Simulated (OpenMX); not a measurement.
Input

```
System.CurrrentDirectory             ./
System.Name                          YN
DATA.PATH                            ./DFT_DATA13
level.of.stdout                      1
level.of.fileout                     1
Species.Number                       2
<Definition.of.Atomic.Species
  Y   Y8.0-s3p2d1            Y_CA13
  N   N6.0-s2p2              N_CA13
Definition.of.Atomic.Species>

Atoms.Number                         2
Atoms.SpeciesAndCoordinates.Unit     FRAC
<Atoms.SpeciesAndCoordinates
    1  Y     0.0000000000    0.0000000000    0.0000000000   5.620  5.380    45.55  -86.99   45.55  -86.99  1  off
    2  N     0.5000000000    0.5000000000    0.5000000000   2.500  2.500     0.00    0.00    0.00    0.00  0  off
Atoms.SpeciesAndCoordinates>

Atoms.UnitVectors.Unit               Ang
<Atoms.UnitVectors
     0.0000000000    2.4385000000    2.4385000000
     2.4385000000    0.0000000000    2.4385000000
     2.4385000000    2.4385000000    0.0000000000
Atoms.UnitVectors>

scf.XcType                           LSDA-PW
scf.SpinPolarization                 nc
scf.Constraint.NC.Spin               on
scf.Constraint.NC.Spin.v             0.2
scf.ElectronicTemperature            580.226
scf.energycutoff                     400.0
scf.maxIter                          100
scf.EigenvalueSolver                 band
scf.Kgrid                            7 7 7
scf.Mixing.Type                      rmm-diisk
scf.Init.Mixing.Weight               0.05
scf.Min.Mixing.Weight                0.001
scf.Max.Mixing.Weight                0.3
scf.Mixing.History                   25
scf.Mixing.StartPulay                8
scf.criterion                        1.0e-7
MD.Type                              nomd
Voronoi.charge                       on
Energy.Decomposition                 on
```

Command:

```sh
openmx YN.dat -nt 1 > YN.std
```

Below, planes, directions and counts refer to the conventional cell (a = 4.88 Å, b = 4.88 Å, c = 4.88 Å, α = 90.00°, β = 90.00°, γ = 90.00°).

Space group Fm-3m.

The calculation used OpenMX Kohn-Sham DFT of a periodic cell, LDA-PW92, OpenMX 2013 LDA set in OpenMX 3.8.5.

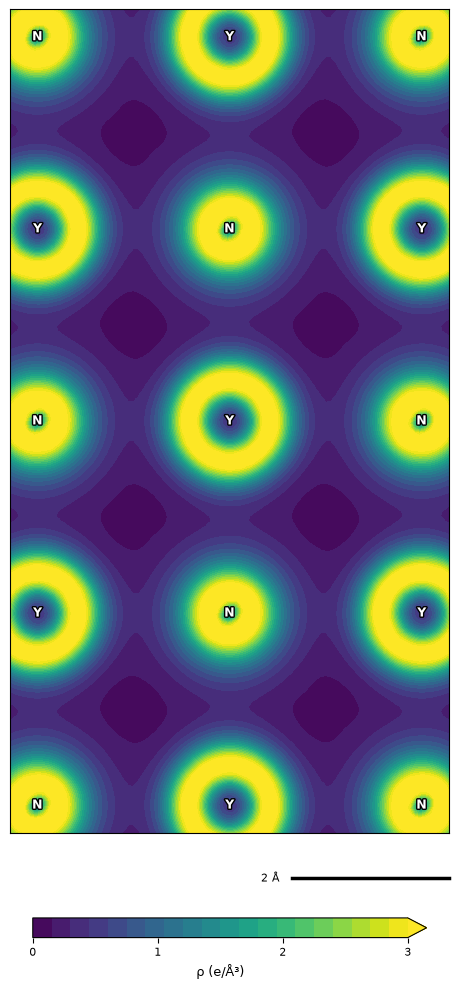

YN. Valence pseudo-density on the (010) plane of the conventional cell.

Core electrons are replaced by pseudopotentials, and the valence fields are smoothed inside the atomic spheres.

**Read the bonding off the picture.**

Atoms in the plane: Y and N. Y–N (2.44 Å): ρ at the midpoint is about 0.33 e/Å³. Between the atoms the lowest density in this plane is 0.1 e/Å³.

Cost: the OpenMX run behind this (2 atoms in its input) took 6.8 min on one thread of Arm Neoverse V1. The host was shared, so the time is rough.
